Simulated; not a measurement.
# ZrO2: a relaxation, part 3 of 3

Aim: relax the cell and atoms of ZrO2.

DFT r2SCAN, scalar-relativistic, plane waves, PAW.

## (4) Full relaxation

Input file input.yaml:

```yaml
crystal:
  lattice:
    - [5.5728492725, 0.0, 0.0]
    - [0.0, 3.350001025, 0.0]
    - [0.0, 0.0, 6.5046039339]
  atoms:
    - { symbol: Zr, position: [0.7517640633, 0.25, 0.1084916015] }
    - { symbol: Zr, position: [0.2482359367, 0.75, 0.8915083985] }
    - { symbol: Zr, position: [0.2517640633, 0.25, 0.3915083985] }
    - { symbol: Zr, position: [0.7482359367, 0.75, 0.6084916015] }
    - { symbol: O, position: [0.9775869075, 0.75, 0.3401492898] }
    - { symbol: O, position: [0.0224130925, 0.25, 0.6598507102] }
    - { symbol: O, position: [0.4775869075, 0.75, 0.1598507102] }
    - { symbol: O, position: [0.5224130925, 0.25, 0.8401492898] }
    - { symbol: O, position: [0.8607077415, 0.75, 0.9239161329] }
    - { symbol: O, position: [0.1392922585, 0.25, 0.0760838671] }
    - { symbol: O, position: [0.3607077415, 0.75, 0.5760838671] }
    - { symbol: O, position: [0.6392922585, 0.25, 0.4239161329] }
basis:
  ecutwfc: 500
kpoints:
  mp_grid: { grid: [4, 8, 4] }
hamiltonian:
  xc: r2scan
scf:
  occupations: { method: gaussian, width: 0.02 }
output:
  forces: true
  stress: true
  eigenvalues: true
  write_density: true
  write_potential: true
  elf: true
  volumetric_format: npy
relax:
  adjacent_minimum: "off"
  f_tol: 0.005
  max_steps: 80
  cell: { stress_tol: 0.05 }
```

Command:

```bash
$ dft run input.yaml --threads 2 --pin off --max-ram 5120MiB --backend cpu --events-out ev --progress --plain --runs-dir out
```

Output:

```text
Warning: RAYON_NUM_THREADS=2 ignored (pool sized by the plan → 2); use --threads N
Engine: dft, aarch64-unknown-linux-gnu
Pseudopotentials: kind: paw
Pseudopotential: Zr, paw, valence charge 12, recommended cutoff 500 eV (meta_gga), Zr.paw
Pseudopotential: O, paw, valence charge 6, recommended cutoff 500 eV (meta_gga), O.paw
Functional definition: r2SCAN
  parameter k0 = 0.174
  parameter k1 = 0.065
  parameter a1 = 4.9479
  exchange = r2scan_x(k0 = k0, k1 = k1, a1 = a1)
  correlation = r2scan_c
Crystal: 12 atoms, lattice volume = 121.435 Å³
Basis set: ecut = 500 eV, 3055 PW (Γ), exchange–correlation on 180×100×192 points (64 copies of the dense FFT grid, shifted against one another)
Bands: 60, of which v1, the nominal top of the filled ones, is band 48 counted from 1 (47 counted from 0)
Symmetry: 8 space group operations
Space group: Pnma (ITA 62), of the structure as read, at distance tolerance 5.0e-5 Å
k-points: 45 of 128
Non-local potential: Zr, projectors of the file, l = 0: 3, l = 1: 2, l = 2: 2, l = 3: 2
Non-local potential: O, projectors of the file, l = 0: 2, l = 1: 2, l = 2: 1
PAW form: soft (Blöchl's): semilocal exchange-correlation on the pseudo side does not see the compensation charge
PAW frozen core: Zr, regenerated for the run's functional (the file was generated under x = pbe(κ = 0.804, μ = 0.2195149727645171), c = pbe(β = 0.06672455060314922))
PAW frozen core: O, regenerated for the run's functional (the file was generated under x = pbe(κ = 0.804, μ = 0.2195149727645171), c = pbe(β = 0.06672455060314922))
PAW one-centre angular grid: Zr, 590 points (default); XC on 160 Gauss nodes
PAW one-centre angular grid: O, 302 points (default); XC on 160 Gauss nodes
Initial density: superposition of atomic densities (neutral atoms: chi_scale 0, normalization atom), corrected by the library's trained network
Initial wavefunctions: pseudopotential atomic-orbital guess
Functional: x = r2scan, c = r2scan; τ floored in thin density (d = 2e-4 eV/Å³)
SCF iter   1: F=—  HF=-21351.548595 eV  |F-HF|=—  |Δ(HF+E_count)|=         —  Δρ=1.73e-2  dr2=4.35e-1  dr2_τ=7.70e-1  ethr=1.77e-3  ⟨swp⟩=5.4  Hψ=10008  notcnv=0  defer=16
preconditioner: auto → Resta (q_TF=auto, 2.623 Å⁻¹)  ε∞=4.1  [insulator: Δε(μ)=3.679 eV  Ē_g=18.057 eV  σ=0.020 eV  W_gap=1.00  n_scr=38 (ndim 8)  ℏωp=31.6 eV  f_vac=0.000  D(μ)=0.00/eV (n_scr^D=0)  ε∞_Penn≈4.1]
SCF iter   2: F=—  HF=-21351.841960 eV  |F-HF|=—  |Δ(HF+E_count)|=   2.93e-1  Δρ=7.44e-3  dr2=2.92e-2  dr2_τ=1.57e-2  ethr=4.53e-4  ⟨swp⟩=2.0  Hψ=4831  notcnv=0  defer=229
SCF iter   3: F=—  HF=-21351.843800 eV  |F-HF|=—  |Δ(HF+E_count)|=   1.84e-3  Δρ=3.33e-3  dr2=6.17e-3  dr2_τ=8.43e-4  ethr=3.04e-5  ⟨swp⟩=3.0  Hψ=4928  notcnv=0  defer=229
SCF iter   4: F=—  HF=-21351.844385 eV  |F-HF|=—  |Δ(HF+E_count)|=   5.84e-4  Δρ=5.77e-4  dr2=2.66e-4  dr2_τ=6.40e-5  ethr=6.43e-6  ⟨swp⟩=2.0  Hψ=3910  notcnv=0  defer=229
SCF iter   5: F=—  HF=-21351.844414 eV  |F-HF|=—  |Δ(HF+E_count)|=   2.99e-5  Δρ=2.38e-4  dr2=4.71e-5  dr2_τ=1.00e-5  ethr=2.77e-7  ⟨swp⟩=2.2  Hψ=4097  notcnv=0  defer=229
SCF iter   6: F=—  HF=-21351.844420 eV  |F-HF|=—  |Δ(HF+E_count)|=   5.42e-6  Δρ=6.50e-5  dr2=3.39e-6  dr2_τ=3.50e-7  ethr=4.90e-8  ⟨swp⟩=2.1  Hψ=3698  notcnv=0  defer=229
SCF iter   7: F=-21351.844421 eV  HF=-21351.844421 eV  |F-HF|=1.89e-10  |Δ(HF+E_count)|=   1.25e-6  Δρ=8.02e-6  dr2=5.73e-8  dr2_τ=8.89e-9  ethr=1.04e-10  ⟨swp⟩=14.0  Hψ=21279  notcnv=0
SCF 1 converged in 7 iterations: F = -21351.844421 eV  dr2 = 5.73e-8
relax step   1: F+E_penalty+E_count = -21351.84442113 eV  Δ(F+E_penalty+E_count) = +0.000e0 eV  max|allowed force component| = 2.503e-2 eV/Å  Δτ_max = 0.0000 Å  P = -0.042 GPa  Ω = 121.435 Å³  (7 SCF iters, dr2 threshold 1.00e-7 eV, accepted)
Crystal: 12 atoms, lattice volume = 121.412 Å³
Initial density: handed on by an earlier stage of this run
Initial wavefunctions: those handed on with the density
iter 1 solved again at ethr=4.17e-8 eV; its pass at ethr=3.10e-3 eV (dr2=4.00e-5 eV) is discarded
SCF iter   1: F=—  HF=-21351.844596 eV  |F-HF|=—  |Δ(HF+E_count)|=         —  Δρ=2.15e-4  dr2=3.69e-5  dr2_τ=8.20e-4  ethr=4.17e-8  ⟨swp⟩=3.0  Hψ=9827  notcnv=0
preconditioner: auto → Resta (q_TF=auto, 2.624 Å⁻¹)  ε∞=4.1  [insulator: Δε(μ)=3.451 eV  Ē_g=17.874 eV  σ=0.020 eV  W_gap=1.00  n_scr=38 (ndim 8)  ℏωp=31.6 eV  f_vac=0.000  D(μ)=0.00/eV (n_scr^D=0)  ε∞_Penn≈4.1]
SCF iter   2: F=—  HF=-21351.844670 eV  |F-HF|=—  |Δ(HF+E_count)|=   7.41e-5  Δρ=1.17e-4  dr2=1.20e-5  dr2_τ=1.09e-6  ethr=3.85e-8  ⟨swp⟩=2.0  Hψ=4852  notcnv=0
SCF iter   3: F=—  HF=-21351.844669 eV  |F-HF|=—  |Δ(HF+E_count)|=   6.81e-7  Δρ=3.87e-5  dr2=1.08e-6  dr2_τ=2.98e-7  ethr=1.25e-8  ⟨swp⟩=2.0  Hψ=3949  notcnv=0
SCF iter   4: F=—  HF=-21351.844669 eV  |F-HF|=—  |Δ(HF+E_count)|=   3.21e-7  Δρ=1.53e-5  dr2=1.29e-7  dr2_τ=2.45e-8  ethr=1.13e-9  ⟨swp⟩=2.0  Hψ=4003  notcnv=0
SCF iter   5: F=-21351.844669 eV  HF=-21351.844669 eV  |F-HF|=1.23e-8  |Δ(HF+E_count)|=   7.15e-8  Δρ=6.55e-6  dr2=2.39e-8  dr2_τ=4.20e-9  ethr=4.24e-11  ⟨swp⟩=12.8  Hψ=19249  notcnv=0
SCF 2 converged in 5 iterations: F = -21351.844669 eV  dr2 = 2.39e-8
relax step   2: F+E_penalty+E_count = -21351.84466944 eV  Δ(F+E_penalty+E_count) = -2.483e-4 eV  max|allowed force component| = 1.326e-2 eV/Å  Δτ_max = 0.0017 Å  P = -0.001 GPa  Ω = 121.412 Å³  energy of the carried Pulay correction = +1.992e-5 eV  (5 SCF iters, dr2 threshold 4.07e-8 eV, accepted)
Crystal: 12 atoms, lattice volume = 121.397 Å³
iter 1 solved again at ethr=2.35e-7 eV; its pass at ethr=3.10e-3 eV (dr2=2.25e-4 eV) is discarded
SCF iter   1: F=—  HF=-21351.844643 eV  |F-HF|=—  |Δ(HF+E_count)|=         —  Δρ=4.97e-4  dr2=2.13e-4  dr2_τ=3.86e-3  ethr=2.35e-7  ⟨swp⟩=3.5  Hψ=10854  notcnv=0  defer=4
preconditioner: auto → Resta (q_TF=auto, 2.624 Å⁻¹)  ε∞=4.1  [insulator: Δε(μ)=3.448 eV  Ē_g=17.876 eV  σ=0.020 eV  W_gap=1.00  n_scr=38 (ndim 8)  ℏωp=31.6 eV  f_vac=0.000  D(μ)=0.00/eV (n_scr^D=0)  ε∞_Penn≈4.1]
SCF iter   2: F=—  HF=-21351.844943 eV  |F-HF|=—  |Δ(HF+E_count)|=   3.00e-4  Δρ=2.65e-4  dr2=6.84e-5  dr2_τ=5.80e-6  ethr=2.22e-7  ⟨swp⟩=2.0  Hψ=4730  notcnv=0
SCF iter   3: F=—  HF=-21351.844938 eV  |F-HF|=—  |Δ(HF+E_count)|=   4.38e-6  Δρ=1.08e-4  dr2=9.07e-6  dr2_τ=2.14e-6  ethr=7.13e-8  ⟨swp⟩=2.0  Hψ=3943  notcnv=0
SCF iter   4: F=—  HF=-21351.844937 eV  |F-HF|=—  |Δ(HF+E_count)|=   1.60e-6  Δρ=3.62e-5  dr2=7.09e-7  dr2_τ=1.19e-7  ethr=9.45e-9  ⟨swp⟩=2.0  Hψ=4057  notcnv=0
SCF iter   5: F=—  HF=-21351.844937 eV  |F-HF|=—  |Δ(HF+E_count)|=   3.89e-7  Δρ=1.72e-5  dr2=1.51e-7  dr2_τ=2.29e-8  ethr=7.39e-10  ⟨swp⟩=2.3  Hψ=4037  notcnv=0
SCF iter   6: F=-21351.844937 eV  HF=-21351.844937 eV  |F-HF|=3.96e-9  |Δ(HF+E_count)|=   1.45e-7  Δρ=3.86e-6  dr2=1.16e-8  dr2_τ=2.01e-9  ethr=2.52e-11  ⟨swp⟩=10.9  Hψ=19843  notcnv=0
SCF 3 converged in 6 iterations: F = -21351.844937 eV  dr2 = 1.16e-8
relax step   3: F+E_penalty+E_count = -21351.84493722 eV  Δ(F+E_penalty+E_count) = -2.678e-4 eV  max|allowed force component| = 3.771e-3 eV/Å  Δτ_max = 0.0039 Å  P = -0.037 GPa  Ω = 121.397 Å³  energy of the carried Pulay correction = +3.311e-5 eV  (6 SCF iters, dr2 threshold 2.42e-8 eV, accepted)
[... 9 lines left out ...]
relax step   4: F+E_penalty+E_count = -21351.84499139 eV  Δ(F+E_penalty+E_count) = -5.416e-5 eV  max|allowed force component| = 2.248e-3 eV/Å  Δτ_max = 0.0006 Å  P = +0.094 GPa  Ω = 121.332 Å³  energy of the carried Pulay correction = +9.060e-5 eV  (5 SCF iters, dr2 threshold 7.23e-9 eV, rejected (line search))
[... 10 lines left out ...]
relax step   5: F+E_penalty+E_count = -21351.84496903 eV  Δ(F+E_penalty+E_count) = -3.181e-5 eV  max|allowed force component| = 8.050e-4 eV/Å  Δτ_max = 0.0006 Å  P = -0.004 GPa  Ω = 121.372 Å³  energy of the carried Pulay correction = +5.506e-5 eV  (6 SCF iters, accepted)
Initial wavefunctions: pseudopotential atomic-orbital guess (no wavefunctions were taken with the density)
iter 1 solved again at ethr=1.22e-8 eV; its pass at ethr=3.10e-3 eV (dr2=1.17e-5 eV) is discarded
SCF iter   1: F=—  HF=-21351.844907 eV  |F-HF|=—  |Δ(HF+E_count)|=         —  Δρ=5.74e-6  dr2=3.99e-9  dr2_τ=2.76e-8  ethr=1.22e-8  ⟨swp⟩=4.2  Hψ=18917  notcnv=0
SCF iter   2: F=—  HF=-21351.844907 eV  |F-HF|=—  |Δ(HF+E_count)|=   7.40e-7  Δρ=2.94e-6  dr2=1.03e-9  dr2_τ=1.70e-9  ethr=4.16e-12  ⟨swp⟩=3.1  Hψ=6471  notcnv=0
SCF iter   3: F=—  HF=-21351.844907 eV  |F-HF|=—  |Δ(HF+E_count)|=   3.65e-9  Δρ=4.57e-7  dr2=1.43e-10  dr2_τ=4.71e-11  ethr=1.07e-12  ⟨swp⟩=2.0  Hψ=4583  notcnv=0
SCF iter   4: F=-21351.844907 eV  HF=-21351.844907 eV  |F-HF|=7.28e-12  |Δ(HF+E_count)|=  1.46e-11  Δρ=1.08e-7  dr2=2.84e-12  dr2_τ=3.44e-12  ethr=1.00e-12  ⟨swp⟩=6.8  Hψ=12192  notcnv=0
SCF 6 converged in 4 iterations: F = -21351.844907 eV  dr2 = 2.84e-12
relax step   6: F+E_penalty+E_count = -21351.84490664 eV  Δ(F+E_penalty+E_count) = +6.239e-5 eV  max|allowed force component| = 8.097e-4 eV/Å  Δτ_max = 0.0000 Å  P = -0.003 GPa  Ω = 121.372 Å³  stress off target by 5.30e-3 GPa  SCF on the basis re-selected at this cell (its energy is not comparable with the rows above)  (4 SCF iters)
basis re-selected at this cell: Δ(F+E_penalty+E_count) = +6.239e-5 eV, ΔP = +0.000 GPa vs the last step (what re-selecting the basis moved, of the pressure what is left beyond the Pulay correction that the steps carried, after the strain that the cell walked since its last selection, with what the two solves' SCF thresholds leave and, on support functions, any second-order correction that the steps lacked; it is no measure of the basis error at this ecutwfc). This SCF's stress stands 5.30e-3 GPa from its target on what of the cell is left free (relax.cell.stress_tol is 5.00e-2 GPa) and its largest allowed force component is 8.10e-4 eV/Å (relax.f_tol is 5.00e-3 eV/Å): within both
SCF converged after 4 iterations
Free energy (F): -21351.844907 eV
Harris-Foulkes:  -21351.844907 eV  (|F-HF|=7.28e-12)
Internal energy: -21351.844907 eV  (E = F + TS)
E sigma→0 (E₀):  -21351.844907 eV
Fermi energy:    14.906246 eV
--- Per-component energies (eV) ---
  E_band       = -186.248774
  E_kinetic    = 2758.899595
  E_local      = -3925.599345  (includes V_loc(G=0)·N_el)
  E_nonlocal   = 679.132108
  E_hartree    = 1258.093261
  E_xc         = -1223.690691
  E_vxc        = -1706.217310  (∫ρ·V_xc dr)
  E_paw        = -13158.394017  (= ΣΔE_a)
  E_vpaw       = -611.466844  (= ΣTr[D̂ρ^β])
  E_aug_tail   = 0.008244  (compensation charges beyond the density's cutoff)
  E_vtau       = 102.808253  (kinetic-family band-sum trace: ∫τ·v_τ [+ j·A + Jᵃ·Aᵃ] dr)
  E_ewald      = -7739.379568
  E_core_change = -0.914494  (= ΣΔE_core)
  E_smearing   = -0.000000  (= −TS)
  E_closure    = 0.000000  (closes the sum)
  Σ components = -21351.844907   (vs F -21351.844907, Δ=0.00e0)
--- Forces (eV/Å), atoms counted from 1 ---
  atom   1  Zr     0.00080974     0.00000000    -0.00052200
  atom   2  Zr    -0.00080974     0.00000000     0.00052200
  atom   3  Zr     0.00080974     0.00000000     0.00052200
  atom   4  Zr    -0.00080974     0.00000000    -0.00052200
  atom   5  O      0.00060833     0.00000000    -0.00015380
  atom   6  O     -0.00060833     0.00000000     0.00015380
  atom   7  O      0.00060833     0.00000000     0.00015380
  atom   8  O     -0.00060833     0.00000000    -0.00015380
  atom   9  O     -0.00035655     0.00000000     0.00034932
  atom  10  O      0.00035655     0.00000000    -0.00034932
  atom  11  O     -0.00035655     0.00000000    -0.00034932
  atom  12  O      0.00035655     0.00000000     0.00034932
  max |Σ_I F_I| component: 1.30e-18 eV/Å
--- Stress (GPa, compression-positive) ---
       -0.001521       0.000000       0.000000
        0.000000      -0.005296       0.000000
        0.000000       0.000000      -0.003623
  P = ⅓ Tr σ = -0.0035 GPa (-0.035 kbar)
--- Band table (eV; the first three rows and the last of 45) ---
  k-point 0: bands = ["-36.2593", "-36.1975", "-36.1926", "-36.1851", "-14.2773", "-14.0409", "-13.9133", "-13.7288", "-13.5905", "-13.4922", "-13.4564", "-13.3592", "-13.3497", "-13.3249", "-13.3104", "-13.2971", "-6.2144", "-4.8692", "-4.4944", "-4.1828", "-4.0099", "-3.9836", "-3.7731", "-3.6911", "8.1728", "8.2400", "8.4289", "8.6682", "9.0398", "9.1159", "9.1858", "9.2943", "9.5938", "9.7630", "9.8312", "9.9628", "10.5744", "10.6510", "10.7328", "11.1067", "11.2841", "11.4893", "11.9315", "12.2188", "12.2976", "12.8609", "13.1473", "13.1826", "16.6299", "17.5931", "17.6164", "17.9040", "18.5793", "18.7971", "18.8527", "19.4000", "19.4230", "19.7561", "19.8335", "19.9441"]
  k-point 1: bands = ["-36.2526", "-36.2135", "-36.1846", "-36.1840", "-14.2163", "-13.9617", "-13.8676", "-13.8501", "-13.5771", "-13.4869", "-13.4549", "-13.4431", "-13.3702", "-13.3205", "-13.3163", "-13.3078", "-5.9952", "-4.8307", "-4.7517", "-4.2685", "-3.9506", "-3.9199", "-3.7665", "-3.7111", "8.0017", "8.2236", "8.4909", "8.5308", "8.8024", "8.9325", "9.2744", "9.5186", "9.5748", "9.8221", "10.0996", "10.2718", "10.4624", "10.7677", "10.8401", "10.9104", "11.2766", "11.6982", "11.9706", "12.0680", "12.5418", "12.8213", "12.8538", "13.0069", "16.9172", "17.5678", "17.7130", "18.0012", "18.4906", "18.5161", "18.5657", "18.9600", "19.6161", "19.8213", "19.9134", "20.0378"]
  k-point 2: bands = ["-36.2350", "-36.2350", "-36.1823", "-36.1823", "-14.0607", "-14.0607", "-13.7696", "-13.7696", "-13.6737", "-13.6737", "-13.4092", "-13.4092", "-13.3771", "-13.3771", "-13.3118", "-13.3118", "-5.4489", "-5.4489", "-4.4931", "-4.4931", "-3.8875", "-3.8875", "-3.7557", "-3.7557", "8.0282", "8.0282", "8.3288", "8.3288", "9.1603", "9.1603", "9.2423", "9.2423", "9.6964", "9.6964", "10.2863", "10.2863", "10.4695", "10.4695", "11.2741", "11.2741", "11.5666", "11.5666", "11.9507", "11.9507", "12.5930", "12.5930", "12.7820", "12.7820", "17.4281", "17.4281", "18.1101", "18.1101", "18.2538", "18.2538", "18.3078", "18.3078", "19.7352", "19.7352", "20.0666", "20.0666"]
  k-point 44: bands = ["-36.1747", "-36.1747", "-36.1747", "-36.1747", "-14.1461", "-14.1461", "-14.1461", "-14.1461", "-13.5580", "-13.5580", "-13.5580", "-13.5580", "-13.4445", "-13.4445", "-13.4445", "-13.4445", "-4.6903", "-4.6903", "-4.6903", "-4.6903", "-3.9692", "-3.9692", "-3.9692", "-3.9692", "7.9623", "7.9623", "7.9623", "7.9623", "8.7644", "8.7644", "8.7644", "8.7644", "10.0343", "10.0343", "10.0343", "10.0343", "11.5601", "11.5601", "11.5601", "11.5601", "11.9561", "11.9561", "11.9561", "11.9561", "12.3767", "12.3767", "12.3767", "12.3767", "18.8585", "18.8585", "18.8585", "18.8585", "19.1857", "19.1857", "19.1857", "19.1857", "20.2284", "20.2284", "20.2284", "20.2284"]
--- Relaxed structure (5 steps of the walk, 4 accepted, 1 SCFs on fresh bases) ---
  F+E_penalty+E_count = -21351.84490664 eV   max|allowed force component| = 8.097e-4 eV/Å   (the final SCF, on the basis selected at the relaxed cell)
  cell:  # Å, volume = 121.3725 Å³
    - [5.577073693202435, 0.0, 0.0]
    - [0.0, 3.3496783661524803, 0.0]
    - [0.0, 0.0, 6.496968643883386]
  atoms:
    - { symbol: Zr, position: [0.7521971591488975, 0.24999999999999997, 0.10862407381254659] }
    - { symbol: Zr, position: [0.24780284085110238, 0.7499999999999998, 0.8913759261874531] }
    - { symbol: Zr, position: [0.25219715914889757, 0.24999999999999997, 0.3913759261874533] }
    - { symbol: Zr, position: [0.7478028408511025, 0.7499999999999998, 0.6086240738125466] }
    - { symbol: O, position: [0.976558324653276, 0.7499999999999998, 0.3398742749607329] }
    - { symbol: O, position: [0.023441675346724172, 0.24999999999999997, 0.6601257250392669] }
    - { symbol: O, position: [0.4765583246532758, 0.7499999999999998, 0.16012572503926703] }
    - { symbol: O, position: [0.5234416753467241, 0.24999999999999997, 0.839874274960733] }
    - { symbol: O, position: [0.8605723599698866, 0.7499999999999998, 0.924307796988073] }
    - { symbol: O, position: [0.13942764003011324, 0.24999999999999997, 0.07569220301192668] }
    - { symbol: O, position: [0.3605723599698867, 0.7499999999999998, 0.5756922030119266] }
    - { symbol: O, position: [0.6394276400301133, 0.24999999999999997, 0.42430779698807325] }
```

Wall time 2.6 min (2 threads of Arm Neoverse V1, shared host); peak memory 0.82 GiB.

Step by step:

```
step  E - E(step 1) (eV/cell)  largest force component (eV/Å)  pressure (GPa)  volume (Å³)
   1                   0.0000                          0.0250           -0.04       121.43
   2                  -0.0002                          0.0133            0.00       121.41
   3                  -0.0005                          0.0038           -0.04       121.40
   4                  -0.0006                          0.0022            0.09       121.33
   5                  -0.0005                          0.0008            0.00       121.37
   6                  -0.0005                          0.0008            0.00       121.37
```

Step 1 is the start. Step 6 repeats the geometry before it on a plane-wave basis chosen anew for that cell, so its energy need not be comparable with the rows above. Step 4 was tried and not accepted.

|  | before | after | change |
| --- | --- | --- | --- |
| a (Å) | 5.573 | 5.577 | +0.1 % |
| b (Å) | 3.350 | 3.350 | 0.0 % |
| c (Å) | 6.505 | 6.497 | -0.1 % |
| volume (Å³/atom) | 10.12 | 10.11 | -0.1 % |
| shortest distance (Å) | 2.145 | 2.145 | 0.0 % |
| space group (0.01 Å) | Pnma | Pnma | same |

Forces and stress were held to the start's 8 operations: a distortion of lower symmetry was not tested.

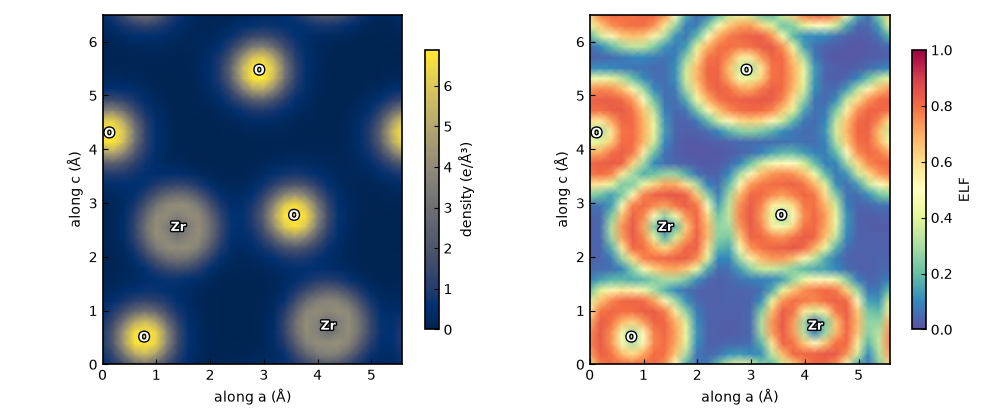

Density (left) and ELF (right) in a lattice plane of the grid's cell (edges 5.58 and 6.50 Å, at 0.250 of the third edge), which holds Zr and O. Only atoms in the plane are labelled. Both are smooth fields of the valence electrons: close to the nuclei they are not physical.

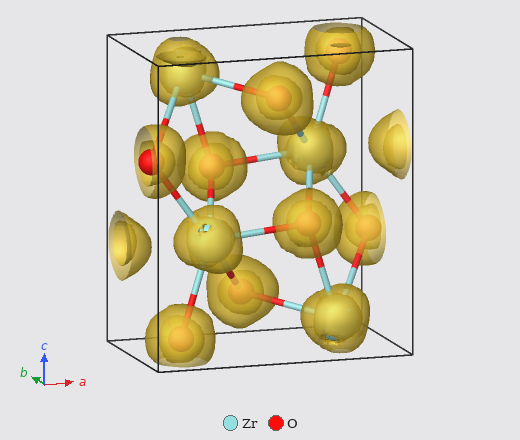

Surface of ELF = 0.79, drawn in one cell.

Outside the cores ELF peaks at 0.85 in the shell around O, 0.6 Å from O.

## (5) Summary of results

What follows sums up all 3 parts. Changes of volume or cell count from the first structure of part 1.

| quantity | value |
| --- | --- |
| relaxed cell | a = 5.577 Å, b = 3.350 Å, c = 6.497 Å, α = 90.00°, β = 90.00°, γ = 90.00° |
| space group (0.01 Å) | Pnma (No. 62) |
| volume | 10.11 Å³/atom |
| formation energy (elements from runs with the same settings, not shown) | -3.66 eV/atom |
| gap on the mesh | 3.45 eV |

The cell shrank by 3.5 % in volume on relaxing.

These are semilocal Kohn-Sham gaps, which aren't the measured quantity. Such gaps usually fall short of the measured ones.
